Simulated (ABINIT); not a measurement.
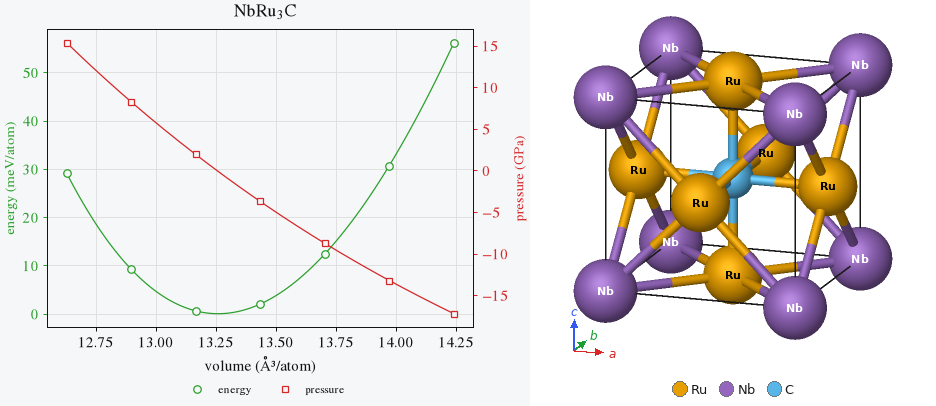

The figure shows the energy and pressure against volume for NbRu₃C, space group Pm-3m (No. 221). The conventional cell is drawn beside the plot.

Starting cell:
```yaml
crystal:
  lattice:
    - [4.06514, 0.00000, 0.00000]
    - [0.00000, 4.06514, 0.00000]
    - [0.00000, 0.00000, 4.06514]
  atoms:
    - { symbol: Ru, position: [0.50000, 0.50000, 0.00000] }
    - { symbol: Ru, position: [0.50000, 0.00000, 0.50000] }
    - { symbol: Ru, position: [0.00000, 0.50000, 0.50000] }
    - { symbol: Nb, position: [0.00000, 0.00000, 0.00000] }
    - { symbol: C, position: [0.50000, 0.50000, 0.50000] }
```

Calculation (ABINIT 10.8.3): plane-wave DFT, no spin polarisation; energies at scaled volumes of the given cell, shape and fractions fixed, counted from the fit's minimum, third-order Birch-Murnaghan fit. Level: PBE.

- k mesh: 7×7×7
- occupations: Fermi–Dirac
- smearing width: 0.05 eV
- potentials: JTH PAW PBE v2.0
- wave cutoff: 517 eV
- program settings: ecut fine grid 1034.03 eV

> How stiff is the solid, and where is its volume at rest?

A third-order Birch–Murnaghan fit gives V0 = 13.26 Å³/atom, B0 = 284 GPa and B′ = 4.7.

> What does the pressure do across the range?

It falls from 15.35 GPa at volume 12.63 Å³/atom to −17.23 GPa at 14.24 Å³/atom, and changes sign near 13.26 Å³/atom.

Note: pressures at fixed basis lie under the slope of the energies.

The PBE equation of state behind this (5 atoms in its input) took 7.3 min of wall time on one thread of Arm Neoverse V1. The command was `abinit run.abi > log 2>&1`. The host was shared with other jobs.
